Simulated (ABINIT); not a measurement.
# KBr (Pm-3m): G0W0 in ABINIT against the bands in the screening

How does the gap of KBr (Pm-3m) converge in the bands in the screening?

Main program and level: ABINIT 10.8.3; LDA and many-body steps on it, plane waves.

### Step 1. Starting point

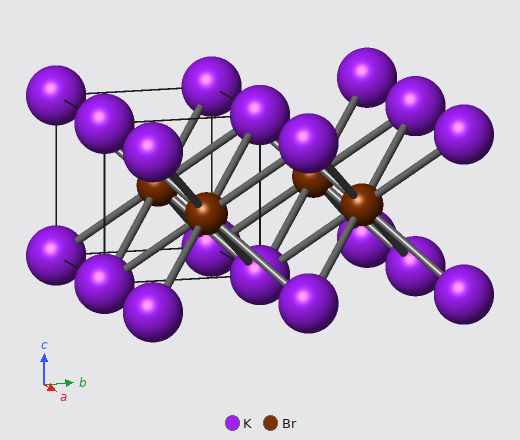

Start, viewed slightly off an axis; potassium purple, bromine brown. 2×2×1 cells are drawn. Some periodic images of atoms are drawn too.

The cell and positions are those that the Materials Project relaxed with its own functionals (PBE, PBE+U or r2SCAN), kept fixed. This is not the form that KBr usually takes at ambient conditions.

### Step 2. Screening, 2×2×2 mesh, 16 bands, screening to 106.1 eV

This step: ABINIT 10.8.3; RPA screening on LDA, plane waves, norm-conserving pseudopotentials.

The RPA dielectric matrix is built and inverted for each q.

The input, run.abi:

```
acell 3*1.0 Angstrom
rprim 
  4.043499000000 0.000000000000 0.000000000000
  0.000000000000 4.043499000000 0.000000000000
  0.000000000000 0.000000000000 4.043499000000
ntypat 2
znucl 19 35
natom 2
typat 1 2
xred 
  0.000000000000 0.000000000000 0.000000000000
  0.500000000000 0.500000000000 0.500000000000
pp_dirpath "pseudos"
pseudos "K.upf, Br.upf"
ecut 32
ngkpt 2 2 2
nshiftk 1
shiftk 0 0 0
kptopt 1
chksymbreak 0
istwfk *1
occopt 1
irdwfk 1
optdriver 3
nband 16
ecuteps 3.9
inclvkb 2
awtr 1
symchi 1
indata_prefix "in"
outdata_prefix "out"
tmpdata_prefix "tmp"
```

Run with:

```bash
> OMP_NUM_THREADS=1 mpirun -n 4 abinit run.abi > log
```

Log:

```text
.Version 10.8.3 of ABINIT. v10.8.2 released Aug 2026.

 Symmetries : space group Pm -3 m (#221); Bravais cP (primitive cubic)
[... echo of the input left out ...]
== DATASET  1 ==================================================================
-   mpi_nproc: 4, omp_nthreads: 1 (-1 if OMP is not activated)

--- !DatasetInfo
iteration_state: {dtset: 1, }
dimensions: {natom: 2, nkpt: 4, mband: 16, nsppol: 1, nspinor: 1, nspden: 1, mpw: 3900, }
cutoff_energies: {ecut:  32.0, pawecutdg:  -1.0, }
electrons: {nelect:   1.60000000E+01, charge:   0.00000000E+00, occopt:   1.00000000E+00, tsmear:   1.00000000E-02, }

 SCREENING: Calculation of the susceptibility and dielectric matrices

 Based on a program developped by R.W. Godby, V. Olevano, G. Onida, and L. Reining.
 Incorporated in ABINIT by V. Olevano, G.-M. Rignanese, and M. Torrent.
.Using double precision arithmetic ; gwpc =  8

[... cell and pseudopotentials left out ...]
--------------------------------------------------------------------------------

 ==== K-mesh for the wavefunctions ====
 Number of points in the irreducible wedge :     4
[... list of points left out ...]
 Together with 48 symmetry operations and time-reversal symmetry
 yields     8 points in the full Brillouin Zone.

 ==== Q-mesh for the screening function ====
 Number of points in the irreducible wedge :     4
[... list of points left out ...]
 Together with 48 symmetry operations and time-reversal symmetry
 yields     8 points in the full Brillouin Zone.

 setmesh: FFT mesh size selected  =    27x   27x   27
          total number of points  =        19683

 vcoul_init : cutoff-mode = AUXILIARY_FUNCTION
 q-points for optical limit:   1
     1)      0.000010    0.000020    0.000030

- screening: taking advantage of time-reversal symmetry
- Maximum band index for partially occupied states nbvw = 8
- Remaining bands to be divided among processors   nbcw = 8
- Number of bands treated by each node ~2

 Number of electrons calculated from density =   16.0000; Expected =   16.0000
 average of density, n =  0.035863
 r_s =    1.8811
 omega_plasma =   18.2676 [eV]

 calculating chi0 at frequencies [eV] :
  1    0.000000E+00    0.000000E+00
  2    0.000000E+00    1.826759E+01

--------------------------------------------------------------------------------
  q-point number  1        q = ( 0.000000, 0.000000, 0.000000) [r.l.u.]
--------------------------------------------------------------------------------
[... chi0 elements left out ...]
 For q-point:  0.000010 0.000020 0.000030
  dielectric constant =   3.6943
  dielectric constant without local fields =   4.1568

  Average fulfillment of the sum rule on Im[epsilon] for q-point    1 :     18.40  [%]
[... wings left out ...]
  q-point number  2        q = ( 0.500000, 0.000000, 0.000000) [r.l.u.]
--------------------------------------------------------------------------------
[... chi0 elements left out ...]
  Average fulfillment of the sum rule on Im[epsilon] for q-point    2 :     33.01  [%]

 [... 2 further q-points ...]
```

It took 2.1 s on 4 MPI ranks of Arm Neoverse V2, shared host; peak memory 0.1 GiB.

Numbers from this step:

* ε∞ with local fields, on this mesh, along the program's q direction: 3.694
* the same without local fields: 4.157
* plasma frequency: 18.27 eV
* plane waves in the screening matrix: 171

Local fields lower ε∞ by 11 %. On a Γ-centred mesh this coarse the value itself is usually too large, while a short band sum pulls it down.

### Step 3. 16 bands

The self-energy is evaluated for the states that the input lists, and the levels follow from it, in one-shot runs by the linearised quasiparticle equation.

This step: G0W0 on LDA, plane waves, norm-conserving pseudopotentials.

run.abi: that of step 2 with these lines changed.

```diff
@@ -23,8 +23,17 @@
 irdwfk 1
-optdriver 3
-nband 16
+optdriver 4
+nband 35
+gwcalctyp 0
+ecutsigx 32
+symsigma 1
+nkptgw 2
+kptgw 
+  0.5000000000 0.5000000000 0.0000000000
+  0.0000000000 0.0000000000 0.0000000000
+bdgw 
+  6 10
+  6 11
 ecuteps 3.9
-inclvkb 2
-awtr 1
-symchi 1
+irdscr 1
+ppmodel 1
 indata_prefix "in"
```

Log:

```text
.Version 10.8.3 of ABINIT. v10.8.2 released Aug 2026.

 Symmetries : space group Pm -3 m (#221); Bravais cP (primitive cubic)
[... echo of the input left out ...]
== DATASET  1 ==================================================================
-   mpi_nproc: 4, omp_nthreads: 1 (-1 if OMP is not activated)

--- !DatasetInfo
iteration_state: {dtset: 1, }
dimensions: {natom: 2, nkpt: 4, mband: 35, nsppol: 1, nspinor: 1, nspden: 1, mpw: 3900, }
cutoff_energies: {ecut:  32.0, pawecutdg:  -1.0, }
electrons: {nelect:   1.60000000E+01, charge:   0.00000000E+00, occopt:   1.00000000E+00, tsmear:   1.00000000E-02, }

 SIGMA: Calculation of the GW corrections

 Based on a program developped by R.W. Godby, V. Olevano, G. Onida, and L. Reining.
 Incorporated in ABINIT by V. Olevano, G.-M. Rignanese, and M. Torrent.
.Using double precision arithmetic ; gwpc =  8

[... cell and pseudopotentials left out ...]
--------------------------------------------------------------------------------

 ==== K-mesh for the wavefunctions ====
 Number of points in the irreducible wedge :     4
[... list of points left out ...]
 Together with 48 symmetry operations and time-reversal symmetry
 yields     8 points in the full Brillouin Zone.

 ==== Q-mesh for screening function ====
 Number of points in the irreducible wedge :     4
[... list of points left out ...]
 Together with 48 symmetry operations and time-reversal symmetry
 yields     8 points in the full Brillouin Zone.

 vcoul_init : cutoff-mode = AUXILIARY_FUNCTION
 q-points for optical limit:   1
     1)      0.000010    0.000020    0.000030
 setmesh: FFT mesh size selected  =    40x   40x   40
          total number of points  =        64000

 Number of electrons calculated from density =   16.0000; Expected =   16.0000
 average of density, n =  0.035863
 r_s =    1.8811
 omega_plasma =   18.2676 [eV]

 === KS Band Gaps ===
  >>>> For spin  1
   Minimum direct gap =   3.7415 [eV], located at k-point      :   0.0000  0.0000  0.0000
   Fundamental gap    =   3.4734 [eV], Top of valence bands at :   0.5000  0.5000  0.0000
                                       Bottom of conduction at :   0.0000  0.0000  0.0000
 SIGMA fundamental parameters:
 PLASMON POLE MODEL  1
 number of plane-waves for SigmaX                 3887
 number of plane-waves for SigmaC and W            171
 number of plane-waves for wavefunctions          3887
 number of bands                                    35
 number of independent spin polarizations            1
 number of spinorial components                      1
 number of k-points in IBZ                           4
 number of q-points in IBZ                           4
 number of symmetry operations                      48
 number of k-points in BZ                            8
 number of q-points in BZ                            8
 number of frequencies for dSigma/dE                 9
 frequency step for dSigma/dE [eV]                0.25
 number of omega for Sigma on real axis              0
 max omega for Sigma on real axis  [eV]           0.00
 zcut for avoiding poles [eV]                     0.10

 EPSILON^-1 parameters (SCR file):
 dimension of the eps^-1 matrix on file            171
 dimension of the eps^-1 matrix used               171
 number of plane-waves for wavefunctions          3887
 number of bands                                    16
 number of q-points in IBZ                           4
 number of frequencies                               2
 number of real frequencies                          1
 number of imag frequencies                          1

 matrix elements of self-energy operator (all in [eV])

 Perturbative Calculation

--- !SelfEnergy_ee
iteration_state: {dtset: 1, }
kpoint     : [   0.500,    0.500,    0.000, ]
spin       : 1
KS_gap     :    4.912
QP_gap     :    7.608
Delta_QP_KS:    2.696
data: !SigmaeeData |
     Band     E0 <VxcDFT>   SigX SigC(E0)      Z dSigC/dE  Sig(E)    E-E0       E
        6  -0.485 -11.786 -15.596   2.563   0.812  -0.231 -12.799  -1.013  -1.498
        7  -0.485 -11.786 -15.596   2.563   0.812  -0.231 -12.799  -1.013  -1.498
        8   0.934 -12.877 -16.623   2.638   0.817  -0.224 -13.782  -0.905   0.029
        9   5.846  -7.855  -3.158  -2.582   0.847  -0.181  -6.064   1.791   7.637
       10   7.173  -9.021  -3.831  -2.500   0.852  -0.174  -6.730   2.291   9.464

--- !SelfEnergy_ee
iteration_state: {dtset: 1, }
kpoint     : [   0.000,    0.000,    0.000, ]
spin       : 1
KS_gap     :    3.741
QP_gap     :    6.386
Delta_QP_KS:    2.644
data: !SigmaeeData |
     Band     E0 <VxcDFT>   SigX SigC(E0)      Z dSigC/dE  Sig(E)    E-E0       E
        6   0.666 -12.659 -16.413   2.610   0.811  -0.232 -13.587  -0.928  -0.262
        7   0.666 -12.659 -16.413   2.610   0.811  -0.232 -13.587  -0.928  -0.262
        8   0.666 -12.659 -16.413   2.610   0.811  -0.232 -13.587  -0.928  -0.262
        9   4.407  -7.880  -3.262  -2.596   0.848  -0.179  -6.164   1.716   6.124
       10   6.528  -8.328  -3.363  -2.529   0.847  -0.181  -6.265   2.063   8.591
       11   6.528  -8.328  -3.363  -2.529   0.847  -0.181  -6.265   2.063   8.591

== END DATASET(S) ==============================================================
================================================================================

 -outvars: echo values of variables after computation  --------
           etotal      0.0000000000E+00
            nband          35
             nkpt           4
          spgroup         221
 [... the other variables as echoed above ...]

 Calculation completed.
```

The job ended after 2.7 s (4 MPI ranks; peak memory 0.13 GiB; 11 s of CPU time).

This step gave:

```yaml
g0w0_gap_on_the_points_computed: 6.095 eV
starting_gap_on_the_mesh: 3.473 eV
k_of_the_valence_top: 0.5, 0.5, 0
k_of_the_conduction_bottom: 0, 0, 0
z_at_the_valence_top: 0.817
z_at_the_conduction_bottom: 0.848
least_direct_g0w0_gap_on_the_computed_points: 6.386 eV
```

The gap on the mesh goes from 3.47 eV to 6.09 eV, a correction of +2.62 eV.

### Step 4. Screening, 2×2×2 mesh, 35 bands, screening to 106.1 eV

This step: RPA screening on LDA, plane waves, norm-conserving pseudopotentials.

run.abi: that of step 3 with these lines changed.

```diff
@@ -23,17 +23,8 @@
 irdwfk 1
-optdriver 4
+optdriver 3
 nband 35
-gwcalctyp 0
-ecutsigx 32
-symsigma 1
-nkptgw 2
-kptgw 
-  0.5000000000 0.5000000000 0.0000000000
-  0.0000000000 0.0000000000 0.0000000000
-bdgw 
-  6 10
-  6 11
 ecuteps 3.9
-irdscr 1
-ppmodel 1
+inclvkb 2
+awtr 1
+symchi 1
 indata_prefix "in"
```

Log:

```text
.Version 10.8.3 of ABINIT. v10.8.2 released Aug 2026.

 Symmetries : space group Pm -3 m (#221); Bravais cP (primitive cubic)
[... echo of the input left out ...]
== DATASET  1 ==================================================================
-   mpi_nproc: 4, omp_nthreads: 1 (-1 if OMP is not activated)

--- !DatasetInfo
iteration_state: {dtset: 1, }
dimensions: {natom: 2, nkpt: 4, mband: 35, nsppol: 1, nspinor: 1, nspden: 1, mpw: 3900, }
cutoff_energies: {ecut:  32.0, pawecutdg:  -1.0, }
electrons: {nelect:   1.60000000E+01, charge:   0.00000000E+00, occopt:   1.00000000E+00, tsmear:   1.00000000E-02, }

 SCREENING: Calculation of the susceptibility and dielectric matrices

 Based on a program developped by R.W. Godby, V. Olevano, G. Onida, and L. Reining.
 Incorporated in ABINIT by V. Olevano, G.-M. Rignanese, and M. Torrent.
.Using double precision arithmetic ; gwpc =  8

[... cell and pseudopotentials left out ...]
--------------------------------------------------------------------------------

 ==== K-mesh for the wavefunctions ====
 Number of points in the irreducible wedge :     4
[... list of points left out ...]
 Together with 48 symmetry operations and time-reversal symmetry
 yields     8 points in the full Brillouin Zone.

 ==== Q-mesh for the screening function ====
 Number of points in the irreducible wedge :     4
[... list of points left out ...]
 Together with 48 symmetry operations and time-reversal symmetry
 yields     8 points in the full Brillouin Zone.

 setmesh: FFT mesh size selected  =    27x   27x   27
          total number of points  =        19683

 vcoul_init : cutoff-mode = AUXILIARY_FUNCTION
 q-points for optical limit:   1
     1)      0.000010    0.000020    0.000030

- screening: taking advantage of time-reversal symmetry
- Maximum band index for partially occupied states nbvw = 8
- Remaining bands to be divided among processors   nbcw = 27
- Number of bands treated by each node ~6

 Number of electrons calculated from density =   16.0000; Expected =   16.0000
 average of density, n =  0.035863
 r_s =    1.8811
 omega_plasma =   18.2676 [eV]

 calculating chi0 at frequencies [eV] :
  1    0.000000E+00    0.000000E+00
  2    0.000000E+00    1.826759E+01

--------------------------------------------------------------------------------
  q-point number  1        q = ( 0.000000, 0.000000, 0.000000) [r.l.u.]
--------------------------------------------------------------------------------
[... chi0 elements left out ...]
 For q-point:  0.000010 0.000020 0.000030
  dielectric constant =   3.7564
  dielectric constant without local fields =   4.4117

  Average fulfillment of the sum rule on Im[epsilon] for q-point    1 :     47.39  [%]
[... wings left out ...]
  q-point number  2        q = ( 0.500000, 0.000000, 0.000000) [r.l.u.]
--------------------------------------------------------------------------------
[... chi0 elements left out ...]
  Average fulfillment of the sum rule on Im[epsilon] for q-point    2 :     62.77  [%]

 [... 2 further q-points ...]
```

Run time: 2.5 s. Hardware: 4 MPI ranks; peak memory 0.11 GiB.

Numbers from this step:

| Quantity | Value |
| --- | --- |
| ε∞ with local fields, on this mesh, along the program's q direction | 3.756 |
| the same without local fields | 4.412 |
| plasma frequency | 18.27 eV |
| plane waves in the screening matrix | 171 |

(Part 1 of 2 ends here.)

[Paths, hosts, dates, memory and timing lines, banners, echoed tables and standing remarks are left out of the program output.]

[Logs are printed without paths, hosts, clocks, repeated set-up lines and the standing remarks that a program may print on its own settings, such as how far it seeks lower states.]

[Runs of the session that timed out or met a known fault of the program may be left out.]

[Hosts, paths, dates, database ids (printed as entryN), source tags and the programs' standing remarks are cut or masked in the printed files.]

[G0W0 gaps are taken among the corrected bands and points alone; a level outside them can change the order at an edge.]

[Where the unnamed code stands beside ABINIT at settings called matched, ABINIT's density can come from a denser mesh and the files from another edition; pairs whose starting gaps differed by over 0.03 eV were left out, so agreement reads better than it is.]
